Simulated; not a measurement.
# CaF2 (Fluorite, Fm-3m): ε0 along the axis against strain, fitted and tested on a withheld row

System: CaF2 (Fluorite, Fm-3m), 2 F and 1 Ca in the cell. From the study “CaF2 (Fluorite, Fm-3m): modes against biaxial strain in the (001) plane”.

Method: DFT LDA, scalar-relativistic, plane waves, PAW; PAW set soft_1. Settings shared by all rows: cutoff 420 eV, 8×8×8 k-mesh. The PAW files were made for PBE; the program adapts parts of them to the functional of the run, but their partial waves stay those of PBE, an approximation that was not tested in this session. Only the zone centre was solved, so an instability at another wavevector cannot show here.

Stress is positive in compression; energies are extrapolated to zero smearing, and E0 is that at rest; the axis is the normal of the plane; the edges not held and the atoms are relaxed in each cell.

Results; the value marked ? is withheld:

```csv
strain (%),ε0 along the axis
-4,6.726
-3,6.824
-2,6.946
-1,?
0,7.272
1,7.479
2,7.721
3,8.002
4,8.327
```

Q: What ε0 along the axis should the row at strain = -1 % hold? Fit a suitable law to the other rows.

**Law.** No simple law fixes how ε0 follows the strain; it is smooth while the state stays the same, so a cubic is fitted. In symbols, ε0 = c0 + c1 x + c2 x² + c3 x³, x in %.

**Fit.** Least squares on 8 rows gives c0 = 7.27042, c1 = 0.19162, c2 = 0.015958 and c3 = 5.3029e-4.

```csv
strain (%),computed,fit,computed − fit
-4,6.726,6.7253,0.0007
-3,6.824,6.8249,-0.0009
-2,6.946,6.9468,-0.0008
0,7.272,7.2704,0.0016
1,7.479,7.4785,0.0005
2,7.721,7.7217,-0.0007
3,8.002,8.0032,-0.0012
4,8.327,8.3262,0.0008
```

At zero strain ε0 changes by 2.64 % for each percent of strain.

**Prediction.** At strain = -1 % the law predicts 7.0942. The computed value is 7.094, within one unit of its last digit of the prediction. The row lies between fitted rows, so this is an interpolation. The miss is of the size of the rounding of the printed values.

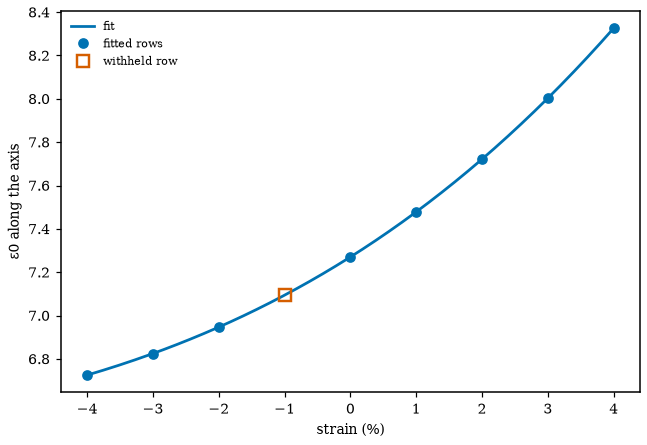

The rows, the fitted law and the withheld row.

Wall times in the study that this comes from, which may hold more runs than are used here (LDA, CaF2, 3 atoms, k-mesh 8×8×8, cutoff 420 eV), all on 4 threads of Intel Xeon at 2.50GHz (Skylake/Cascade Lake), shared host:

| run | runs | wall time |
| --- | --- | --- |
| cell relaxation | 10 | 2.3 to 13 s each |
| DFPT phonons | 9 | 16 to 82 s each |

[Logs are printed without paths, hosts, clocks, repeated set-up lines and the standing remarks that a program may print on its own settings, such as how far it seeks lower states.]

[Hosts, paths, dates, database ids (printed as entryN), source tags and the programs' standing remarks are cut or masked in the printed files.]
